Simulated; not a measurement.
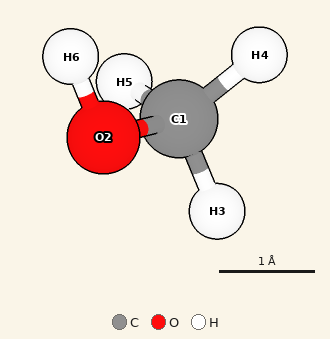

Fig. 1: The input geometry (ball-and-stick view, seen at a tilt; atoms are numbered from 1 in the order of the input). Bond lengths as drawn: C–H 1.09 to 1.10 Å, C–O 1.41 Å and H–O 0.96 Å.

**Geometry relaxation of CH4O**

- system: CH4O
- method: RKS PBE0-D4/def2-TZVP

Figures and captions count atoms from 1; the log counts them from 0 in places.

## Input file
```yaml
crystal:
  periodic: [false, false, false]
  atoms:
    - {symbol: C, position_ang: [0.094531, -0.313126, -1.209453]}
    - {symbol: O, position_ang: [-0.984319, 0.419101, -0.679812]}
    - {symbol: H, position_ang: [-0.203924, -0.657022, -2.200521]}
    - {symbol: H, position_ang: [0.339132, -1.195398, -0.604015]}
    - {symbol: H, position_ang: [1.000636, 0.296234, -1.319667]}
    - {symbol: H, position_ang: [-0.743381, 0.712866, 0.201400]}
basis:
  gaussian: {orbitals: def2-TZVP}
hamiltonian: {xc: pbe0, dispersion: d4}
relax: {f_tol: 0.005, max_steps: 200}
```

Run as:
```bash
dft run in.yaml --threads 4 --pin off --events-out ev --progress --plain --max-ram 9574MiB
```

## What the program printed
```
Functional definition: PBE0
  name "PBE0"
  cite "Adamo & Barone, J. Chem. Phys. 110, 6158 (1999) doi:10.1063/1.478522"
  cite "Perdew, Burke & Ernzerhof, Phys. Rev. Lett. 77, 3865 (1996) doi:10.1103/PhysRevLett.77.3865"
  parent pbe
  parameter a = 0.25
  parameter kappa = 0.804
  parameter beta = 0.06672455060314922
  exchange = (1 - a)*pbe_x(kappa = kappa, mu = beta*pi^2/3) + a*exact_x
  correlation = pbe_c(beta = beta)
507 factors; their error is unknown
mean field evaluation 1: about -3142.3164 eV, gradient 4.8e1 eV
mean field evaluation 2: about -3139.4450 eV, gradient 6.3e1 eV
mean field evaluation 4: about -3146.6436 eV, gradient 2.2e0 eV
mean field evaluation 8: about -3146.6500 eV, gradient 2.8e-2 eV
mean field -3146.65001963 eV, -115.6372553454 hartree, gradient 2.0e-5 eV, S^2 0.000000; 0 other end points of the search recorded, 0 dependent functions left out
the calculation of the forces begins
reference -3146.65004204 eV, -115.6372561689 hartree; 9, 9 occupied and 77, 77 virtual orbitals, 507 factors
relax step   1: F+E_penalty+E_count = -3146.68359986 eV  Δ(F+E_penalty+E_count) = +0.000e0 eV  max|allowed force component| = 5.900e-2 eV/Å  Δτ_max = 0.0000 Å  (23 SCF iters, accepted)
these checks for a lower state are left out or cut short: starts, cluster_reference, orbital_swaps, neighbouring_geometries, increment
507 factors; their error is unknown
mean field evaluation 16: about -3146.6527 eV, gradient 1.9e-4 eV
mean field -3146.65015966 eV, -115.6372604914 hartree, gradient 1.3e-5 eV, S^2 0.000000; 0 other end points of the search recorded, 0 dependent functions left out
the calculation of the forces begins
reference -3146.65018206 eV, -115.6372613148 hartree; 9, 9 occupied and 77, 77 virtual orbitals, 507 factors
relax step   2: F+E_penalty+E_count = -3146.68373627 eV  Δ(F+E_penalty+E_count) = -1.364e-4 eV  max|allowed force component| = 2.866e-2 eV/Å  Δτ_max = 0.0029 Å  (29 SCF iters, accepted)
these checks for a lower state are left out or cut short: starts, cluster_reference, orbital_swaps, neighbouring_geometries, increment
507 factors; their error is unknown
mean field -3146.65021769 eV, -115.6372626241 hartree, gradient 1.3e-5 eV, S^2 0.000000; 0 other end points of the search recorded, 0 dependent functions left out
the calculation of the forces begins
reference -3146.65024009 eV, -115.6372634473 hartree; 9, 9 occupied and 77, 77 virtual orbitals, 507 factors
relax step   3: F+E_penalty+E_count = -3146.68379068 eV  Δ(F+E_penalty+E_count) = -5.441e-5 eV  max|allowed force component| = 3.579e-3 eV/Å  Δτ_max = 0.0038 Å  (29 SCF iters, accepted)
507 factors; their error is unknown
mean field evaluation 32: about -3146.6502 eV, gradient 9.8e-5 eV
```

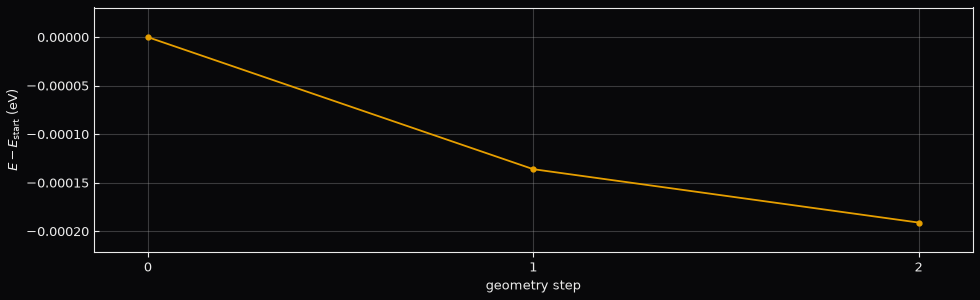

Fig. 2: Progress of the relaxation, step by step (the first geometry is step 0 here and step 1 in the log). The largest move after the best rigid fit is that of H6, 0.007 Å. Largest moves by element: H 0.007 Å, O 0.004 Å, C 0.003 Å. After 2 geometry steps the energy has fallen by next to nothing (0.0 eV). The largest force component goes from 0.059 to 0.0036 eV/Å. (Atoms are counted from 1 in the order of the input.)

```
mean field -3146.65021769 eV, -115.6372626241 hartree, gradient 1.3e-5 eV, S^2 0.000000; 1 other end points of the search recorded, 0 dependent functions left out
the calculation of the forces begins
reference -3146.65024009 eV, -115.6372634473 hartree; 9, 9 occupied and 77, 77 virtual orbitals, 507 factors
Total energy: -3146.68381308 eV, -115.6384972317 hartree
Atom 0 at     0.096180    -0.315134    -1.209309 Å, force    -0.003025     0.003005     0.001981 eV/Å
Atom 1 at    -0.984695     0.415770    -0.677600 Å, force    -0.003579    -0.000874     0.000508 eV/Å
Atom 2 at    -0.204829    -0.654935    -2.200780 Å, force     0.001932     0.000226     0.000426 eV/Å
Atom 3 at     0.340491    -1.198334    -0.606126 Å, force     0.000941    -0.002528    -0.000718 eV/Å
Atom 4 at     1.000608     0.296239    -1.318543 Å, force     0.001484    -0.000566    -0.000712 eV/Å
Atom 5 at    -0.745080     0.719049     0.200290 Å, force     0.002247     0.000738    -0.001486 eV/Å
Dipole moment:     0.295112    -0.048543     0.178741 e Å
```

## Trajectory as extended XYZ (Å, eV, eV/Å), 3 frames, from step=1 to step=3
```
6
Properties=species:S:1:pos:R:3:forces:R:3 step=1 energy=-3146.68360
C     0.0945   -0.3131   -1.2095    0.0590  -0.0518  -0.0291
O    -0.9843    0.4191   -0.6798   -0.0102   0.0223   0.0481
H    -0.2039   -0.6570   -2.2005   -0.0066   0.0095   0.0052
H     0.3391   -1.1954   -0.6040   -0.0063   0.0072  -0.0072
H     1.0006    0.2962   -1.3197   -0.0072   0.0014  -0.0008
H    -0.7434    0.7129    0.2014   -0.0286   0.0114  -0.0162
6
Properties=species:S:1:pos:R:3:forces:R:3 step=2 energy=-3146.68374
C     0.0954   -0.3140   -1.2093    0.0287  -0.0235  -0.0169
O    -0.9844    0.4181   -0.6789   -0.0033   0.0052   0.0193
H    -0.2043   -0.6562   -2.2004   -0.0046   0.0053   0.0022
H     0.3398   -1.1968   -0.6050   -0.0041   0.0050  -0.0020
H     1.0008    0.2961   -1.3197   -0.0047   0.0002   0.0021
H    -0.7447    0.7154    0.2012   -0.0119   0.0078  -0.0048
6
Properties=species:S:1:pos:R:3:forces:R:3 step=3 energy=-3146.68379
C     0.0962   -0.3151   -1.2093   -0.0030   0.0030   0.0020
O    -0.9847    0.4158   -0.6776   -0.0036  -0.0009   0.0005
H    -0.2048   -0.6549   -2.2008    0.0019   0.0002   0.0004
H     0.3405   -1.1983   -0.6061    0.0009  -0.0025  -0.0007
H     1.0006    0.2962   -1.3185    0.0015  -0.0006  -0.0007
H    -0.7451    0.7190    0.2003    0.0022   0.0007  -0.0015
```

## Summary

- outcome: converged
- total energy: −3146.6838 eV
- mean-field energy: −3146.6502 eV
- dispersion energy: −0.0336 eV
- SCF solution under orbital rotations: stable
- largest force (length of the vector) at the end: 0.005 eV/Å
- dipole moment: 1.67 D
- hardware: 4 threads of Arm Neoverse V2, 23 GiB of memory available, shared host
- wall time: 1.3 s (CPU time 4.2 s)
- peak memory: 0.43 GiB
